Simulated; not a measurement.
# TiO (singlet): wave-function methods side by side at distance Ti1–O2 = 4.285 Å, def2-SVP, part 2 of 2

Gaussian basis; def2-SVP, core rule «outside noble gas», up to 10 orbitals frozen. Earlier steps stand in the parts before.

## 6. CASSCF and MRCISD+Q, 2 electrons in 2 orbitals

in.yaml

```yaml
crystal:
  periodic: [false, false, false]
  atoms:
    - {symbol: Ti, position_ang: [0.000000, 0.000000, 0.000000]}
    - {symbol: O, position_ang: [0.000000, 0.000000, 4.285000]}
basis:
  gaussian: {orbitals: def2-SVP}
correlation: {method: fic_mrcisd_q, electrons: outside_noble_gas, active_space: {window: {electrons: 2, orbitals: 2}}}
```

Run with:

```bash
$ dft run in.yaml --threads 1 --pin off --events-out ev --progress --plain --max-ram 2816MiB --backend cpu
```

The log of the run:

```text
Functional definition: HF
  name "HF"
  cite "Fock, Z. Phys. 61, 126 (1930) doi:10.1007/BF01340294"
  parent pbe
  exchange = exact_x
  correlation = 0
477 factors; integrals over basis functions are off by at most 2.2e-4 eV
mean field evaluation 1: about -25066.9357 eV, gradient 7.2e1 eV
mean field evaluation 2: about -25066.9367 eV, gradient 7.2e1 eV
mean field evaluation 4: about -24482.7430 eV, gradient 2.4e2 eV
mean field evaluation 8: about -25108.2598 eV, gradient 2.0e1 eV
mean field evaluation 16: about -25110.4765 eV, gradient 7.1e-2 eV
mean field evaluation 32: about -25110.4346 eV, gradient 5.0e-4 eV
mean field evaluation 64: about -25110.4316 eV, gradient 1.7e-6 eV
mean field evaluation 96: about -25110.4672 eV, gradient 3.0e-1 eV
mean field evaluation 128: about -25110.4759 eV, gradient 6.1e-1 eV
mean field evaluation 160: about -25110.4106 eV, gradient 7.2e0 eV
mean field evaluation 192: about -25110.4742 eV, gradient 5.9e-2 eV
mean field evaluation 224: about -25110.4324 eV, gradient 2.5e-6 eV
mean field evaluation 256: about -25110.4709 eV, gradient 2.6e-2 eV
mean field evaluation 288: about -25110.4332 eV, gradient 6.3e-1 eV
mean field evaluation 320: about -25110.4353 eV, gradient 6.4e-3 eV
mean field evaluation 352: about -25110.4703 eV, gradient 1.6e-2 eV
mean field evaluation 384: about -25097.8754 eV, gradient 2.5e1 eV
mean field evaluation 416: about -25110.4766 eV, gradient 1.3e-2 eV
mean field -25110.47653344 eV, -922.7929921115 hartree, gradient 8.2e-7 eV, S^2 0.000000; 23 other end points of the search recorded, 0 dependent functions left out; unrestricted orbitals would lower it
reference -25110.47653344 eV, -922.7929921115 hartree; 15, 15 occupied and 30, 30 virtual orbitals, 477 factors
state -25111.54368986 eV, -922.8322093867 hartree
contracted CI cycle   1: correlation 0.00000000 eV, 0.0000000000 hartree, residual 2.10e1 eV
contracted CI cycle   2: correlation -4.43332653 eV, -0.1629217450 hartree, residual 2.49e0 eV
contracted CI cycle   3: correlation -4.56726251 eV, -0.1678438016 hartree, residual 1.25e0 eV
contracted CI cycle   4: correlation -4.60505343 eV, -0.1692325922 hartree, residual 9.74e-1 eV
contracted CI cycle   5: correlation -4.63538855 eV, -0.1703473871 hartree, residual 6.24e-1 eV
contracted CI cycle   6: correlation -4.64196480 eV, -0.1705890601 hartree, residual 2.72e-1 eV
contracted CI cycle   7: correlation -4.64325195 eV, -0.1706363619 hartree, residual 1.31e-1 eV
contracted CI cycle   8: correlation -4.64383869 eV, -0.1706579242 hartree, residual 1.02e-1 eV
contracted CI cycle   9: correlation -4.64429912 eV, -0.1706748445 hartree, residual 7.48e-2 eV
contracted CI cycle  10: correlation -4.64440293 eV, -0.1706786596 hartree, residual 3.66e-2 eV
contracted CI cycle  11: correlation -4.64442645 eV, -0.1706795239 hartree, residual 1.79e-2 eV
contracted CI cycle  12: correlation -4.64443325 eV, -0.1706797740 hartree, residual 9.16e-3 eV
contracted CI cycle  13: correlation -4.64443517 eV, -0.1706798445 hartree, residual 5.54e-3 eV
contracted CI cycle  14: correlation -4.64443578 eV, -0.1706798668 hartree, residual 2.49e-3 eV
contracted CI cycle  15: correlation -4.64443591 eV, -0.1706798716 hartree, residual 1.18e-3 eV
contracted CI cycle  16: correlation -4.64443595 eV, -0.1706798729 hartree, residual 8.98e-4 eV
state -25111.54368986 eV, -922.8322093867 hartree; corrected -25116.74803402 eV, -923.0234655070 hartree
state -25111.01933933 eV, -922.8129398600 hartree
contracted CI cycle   1: correlation 0.00000000 eV, 0.0000000000 hartree, residual 2.05e1 eV
contracted CI cycle   2: correlation -4.26778168 eV, -0.1568380840 hartree, residual 3.27e0 eV
contracted CI cycle   3: correlation -4.47666646 eV, -0.1645144579 hartree, residual 2.08e0 eV
contracted CI cycle   4: correlation -4.56090860 eV, -0.1676102996 hartree, residual 1.64e0 eV
contracted CI cycle   5: correlation -4.64182202 eV, -0.1705838128 hartree, residual 1.47e0 eV
contracted CI cycle   6: correlation -4.68225956 eV, -0.1720698652 hartree, residual 8.99e-1 eV
contracted CI cycle   7: correlation -4.69960364 eV, -0.1727072484 hartree, residual 7.09e-1 eV
contracted CI cycle   8: correlation -4.71206767 eV, -0.1731652928 hartree, residual 6.18e-1 eV
contracted CI cycle   9: correlation -4.72108568 eV, -0.1734966986 hartree, residual 4.68e-1 eV
contracted CI cycle  10: correlation -4.72444694 eV, -0.1736202227 hartree, residual 1.87e-1 eV
contracted CI cycle  11: correlation -4.72503749 eV, -0.1736419249 hartree, residual 8.45e-2 eV
contracted CI cycle  12: correlation -4.72517445 eV, -0.1736469583 hartree, residual 6.42e-2 eV
contracted CI cycle  13: correlation -4.72529252 eV, -0.1736512973 hartree, residual 6.74e-2 eV
contracted CI cycle  14: correlation -4.72539428 eV, -0.1736550368 hartree, residual 4.24e-2 eV
contracted CI cycle  15: correlation -4.72542320 eV, -0.1736560995 hartree, residual 2.41e-2 eV
contracted CI cycle  16: correlation -4.72543228 eV, -0.1736564331 hartree, residual 1.49e-2 eV
contracted CI cycle  17: correlation -4.72544004 eV, -0.1736567185 hartree, residual 1.60e-2 eV
contracted CI cycle  18: correlation -4.72544729 eV, -0.1736569850 hartree, residual 1.35e-2 eV
contracted CI cycle  19: correlation -4.72545084 eV, -0.1736571152 hartree, residual 8.86e-3 eV
contracted CI cycle  20: correlation -4.72545245 eV, -0.1736571744 hartree, residual 5.65e-3 eV
contracted CI cycle  21: correlation -4.72545334 eV, -0.1736572071 hartree, residual 4.31e-3 eV
contracted CI cycle  22: correlation -4.72545377 eV, -0.1736572230 hartree, residual 2.75e-3 eV
contracted CI cycle  23: correlation -4.72545393 eV, -0.1736572289 hartree, residual 1.82e-3 eV
contracted CI cycle  24: correlation -4.72545401 eV, -0.1736572318 hartree, residual 1.37e-3 eV
contracted CI cycle  25: correlation -4.72545406 eV, -0.1736572337 hartree, residual 1.29e-3 eV
contracted CI cycle  26: correlation -4.72545413 eV, -0.1736572364 hartree, residual 1.84e-3 eV
contracted CI cycle  27: correlation -4.72545430 eV, -0.1736572426 hartree, residual 2.84e-3 eV
contracted CI cycle  28: correlation -4.72545478 eV, -0.1736572603 hartree, residual 4.83e-3 eV
contracted CI cycle  29: correlation -4.72545661 eV, -0.1736573274 hartree, residual 1.05e-2 eV
contracted CI cycle  30: correlation -4.72550979 eV, -0.1736592816 hartree, residual 1.52e-1 eV
contracted CI cycle  31: correlation -4.72544594 eV, -0.1736569351 hartree, residual 1.11e-2 eV
contracted CI cycle  32: correlation -4.72544800 eV, -0.1736570108 hartree, residual 5.09e-3 eV
contracted CI cycle  33: correlation -4.72544865 eV, -0.1736570347 hartree, residual 4.12e-3 eV
contracted CI cycle  34: correlation -4.72544904 eV, -0.1736570491 hartree, residual 3.09e-3 eV
contracted CI cycle  35: correlation -4.72544925 eV, -0.1736570571 hartree, residual 2.17e-3 eV
contracted CI cycle  36: correlation -4.72544938 eV, -0.1736570619 hartree, residual 2.03e-3 eV
contracted CI cycle  37: correlation -4.72544950 eV, -0.1736570660 hartree, residual 1.78e-3 eV
contracted CI cycle  38: correlation -4.72544960 eV, -0.1736570699 hartree, residual 1.80e-3 eV
contracted CI cycle  39: correlation -4.72544972 eV, -0.1736570741 hartree, residual 1.97e-3 eV
contracted CI cycle  40: correlation -4.72544984 eV, -0.1736570785 hartree, residual 1.74e-3 eV
contracted CI cycle  41: correlation -4.72544991 eV, -0.1736570811 hartree, residual 1.30e-3 eV
contracted CI cycle  42: correlation -4.72544995 eV, -0.1736570827 hartree, residual 1.17e-3 eV
contracted CI cycle  43: correlation -4.72544999 eV, -0.1736570840 hartree, residual 1.02e-3 eV
contracted CI cycle  44: correlation -4.72545001 eV, -0.1736570850 hartree, residual 7.40e-4 eV
contracted CI cycle  45: correlation -4.72545003 eV, -0.1736570855 hartree, residual 5.86e-4 eV
contracted CI cycle  46: correlation -4.72545004 eV, -0.1736570859 hartree, residual 6.50e-4 eV
contracted CI cycle  47: correlation -4.72545006 eV, -0.1736570865 hartree, residual 9.14e-4 eV
contracted CI cycle  48: correlation -4.72545011 eV, -0.1736570884 hartree, residual 1.76e-3 eV
contracted CI cycle  49: correlation -4.72545090 eV, -0.1736571174 hartree, residual 1.43e-2 eV
contracted CI cycle  50: correlation -4.72544979 eV, -0.1736570768 hartree, residual 2.43e-3 eV
contracted CI cycle  51: correlation -4.72544987 eV, -0.1736570797 hartree, residual 1.02e-3 eV
contracted CI cycle  52: correlation -4.72544989 eV, -0.1736570804 hartree, residual 5.54e-4 eV
state -25111.01933933 eV, -922.8129398600 hartree; corrected -25116.54837056 eV, -923.0161280101 hartree
state -25111.54368986 eV, -922.8322093867 hartree; corrected -25116.74803402 eV, -923.0234655070 hartree
state -25110.79587891 eV, -922.8047278412 hartree
contracted CI cycle   1: correlation 0.00000000 eV, 0.0000000000 hartree, residual 2.12e1 eV
contracted CI cycle   2: correlation -4.55072993 eV, -0.1672362404 hartree, residual 3.14e0 eV
contracted CI cycle   3: correlation -4.79523761 eV, -0.1762217319 hartree, residual 1.59e0 eV
contracted CI cycle   4: correlation -4.86809350 eV, -0.1788991364 hartree, residual 1.31e0 eV
contracted CI cycle   5: correlation -4.91948158 eV, -0.1807876134 hartree, residual 9.06e-1 eV
contracted CI cycle   6: correlation -4.93496002 eV, -0.1813564356 hartree, residual 5.13e-1 eV
contracted CI cycle   7: correlation -4.94056236 eV, -0.1815623179 hartree, residual 2.90e-1 eV
contracted CI cycle   8: correlation -4.94335144 eV, -0.1816648146 hartree, residual 2.46e-1 eV
contracted CI cycle   9: correlation -4.94513994 eV, -0.1817305408 hartree, residual 1.48e-1 eV
contracted CI cycle  10: correlation -4.94558251 eV, -0.1817468051 hartree, residual 7.24e-2 eV
contracted CI cycle  11: correlation -4.94569590 eV, -0.1817509721 hartree, residual 3.73e-2 eV
contracted CI cycle  12: correlation -4.94572929 eV, -0.1817521989 hartree, residual 1.49e-2 eV
contracted CI cycle  13: correlation -4.94573424 eV, -0.1817523809 hartree, residual 8.62e-3 eV
contracted CI cycle  14: correlation -4.94573601 eV, -0.1817524460 hartree, residual 5.55e-3 eV
contracted CI cycle  15: correlation -4.94573685 eV, -0.1817524767 hartree, residual 3.94e-3 eV
contracted CI cycle  16: correlation -4.94573723 eV, -0.1817524910 hartree, residual 2.72e-3 eV
contracted CI cycle  17: correlation -4.94573744 eV, -0.1817524985 hartree, residual 2.03e-3 eV
contracted CI cycle  18: correlation -4.94573759 eV, -0.1817525041 hartree, residual 1.73e-3 eV
contracted CI cycle  19: correlation -4.94573767 eV, -0.1817525070 hartree, residual 1.08e-3 eV
state -25110.79587891 eV, -922.8047278412 hartree; corrected -25116.54807420 eV, -923.0161171192 hartree
state -25111.54368986 eV, -922.8322093867 hartree; corrected -25116.74803402 eV, -923.0234655070 hartree
the orbitals are reached from those of the next higher spin: the first search ends at -25111.01903580 eV, -922.8129287056 hartree
Total energy: -25116.74803402 eV, -923.0234655070 hartree
```

It took 34 s on 1 thread of AMD EPYC 7R13, shared host.

From the report: 4 determinants; active occupations 1.02, 0.98.

## 7. CASSCF and NEVPT2, 2 electrons in 2 orbitals

in.yaml

```yaml
crystal:
  periodic: [false, false, false]
  atoms:
    - {symbol: Ti, position_ang: [0.000000, 0.000000, 0.000000]}
    - {symbol: O, position_ang: [0.000000, 0.000000, 4.285000]}
basis:
  gaussian: {orbitals: def2-SVP}
correlation: {method: sc_nevpt2, electrons: outside_noble_gas, active_space: {window: {electrons: 2, orbitals: 2}}}
```

Launched as before.

The log of the run, cut to the lines that bear on the results:

```text
Functional definition: HF
  name "HF"
  cite "Fock, Z. Phys. 61, 126 (1930) doi:10.1007/BF01340294"
  parent pbe
[...]
477 factors; integrals over basis functions are off by at most 2.2e-4 eV
[...]
mean field -25110.47653344 eV, -922.7929921115 hartree, gradient 8.2e-7 eV, S^2 0.000000; 23 other end points of the search recorded, 0 dependent functions left out; unrestricted orbitals would lower it
reference -25110.47653344 eV, -922.7929921115 hartree; 15, 15 occupied and 30, 30 virtual orbitals, 477 factors
state -25111.54368986 eV, -922.8322093867 hartree
state -25111.54368986 eV, -922.8322093867 hartree; corrected -25115.58141439 eV, -922.9805930263 hartree
state -25111.01933933 eV, -922.8129398600 hartree
state -25111.01933933 eV, -922.8129398600 hartree; corrected -25114.83593188 eV, -922.9531970495 hartree
state -25111.54368986 eV, -922.8322093867 hartree; corrected -25115.58141439 eV, -922.9805930263 hartree
state -25110.79587891 eV, -922.8047278412 hartree
state -25110.79587891 eV, -922.8047278412 hartree; corrected -25114.75753101 eV, -922.9503158705 hartree
state -25111.54368986 eV, -922.8322093867 hartree; corrected -25115.58141439 eV, -922.9805930263 hartree
the orbitals are reached from those of the next higher spin: the first search ends at -25111.01903580 eV, -922.8129287056 hartree
Total energy: -25115.58141439 eV, -922.9805930263 hartree
```

Run time: 33 s. Hardware: 1 thread of AMD EPYC 7R13, shared host.

From the report: 4 determinants; active occupations 1.02, 0.98.

## 8. All levels against the top one

No level here is safe as a reference; UCCSDT(Q) serves as a yardstick only. Rows without a time are mean-field rows or come out of runs for another level: lower rungs of the coupled-cluster runs, CASSCF and MRCISD of the multireference runs, or the Hartree-Fock search.

Differences are taken before rounding.

```csv
method,energy from the lowest UHF (meV),from UCCSDT(Q) (meV),time
UHF,0.0,+4348.3,14 s
UMP2,-3526.3,+822.1,
UCCSD,-4284.8,+63.5,
UCCSD(T),-4330.6,+17.7,82 s
UCCSDT,-4346.1,+2.2,
UCCSDT(Q),-4348.3,0,2.4 min
CASSCF pair,4751.4,+9099.8,
NEVPT2 pair,713.7,+5062.0,33 s
MRCISD pair,107.0,+4455.3,
MRCISD+Q pair,-452.9,+3895.4,34 s
```

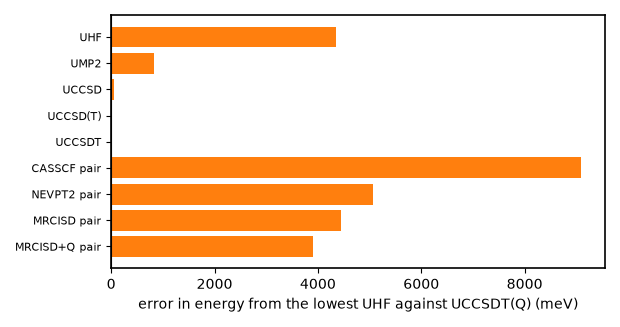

Error of each method against UCCSDT(Q).

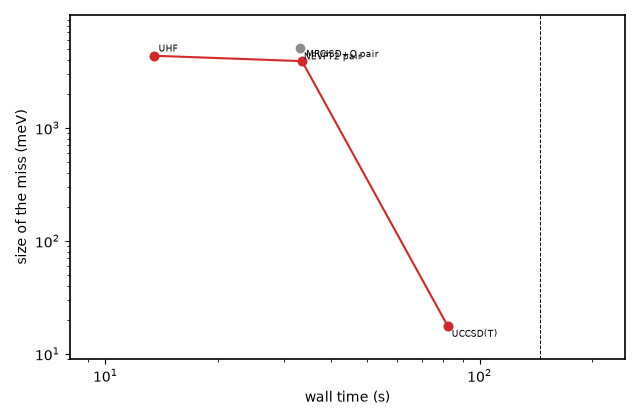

Miss against cost. Red marks the levels that no quicker level drawn beats (of those quicker than the yardstick), and the dashed line is the time of UCCSDT(Q). Times are from a shared host.

Not comparable, so not listed: CISD (they don't share determinant, frozen orbitals or solution with the rows shown, or repeat one).

CASSCF pair lies 4.75 eV above UHF, so part of its miss isn't dynamic correlation: the space may lack open shells that UHF holds, or stand on another state.

## 9. What came out

The summary covers parts 1 to 2.

| quantity | value |
| --- | --- |
| UCCSDT(Q) from the UHF energy | -4.3483 eV |
| UMP2 from UCCSDT(Q) | +822.1 meV |
| UCCSD(T) from UCCSDT(Q) | +17.7 meV |
| NEVPT2 pair from UCCSDT(Q) | +5062.0 meV |
| MRCISD+Q pair from UCCSDT(Q) | +3895.4 meV |

What this shows: UCCSD(T) lands +17.7 meV from the yardstick (0.4 % of the correlation energy). Warnings: restricted reference is unstable; spin contamination.
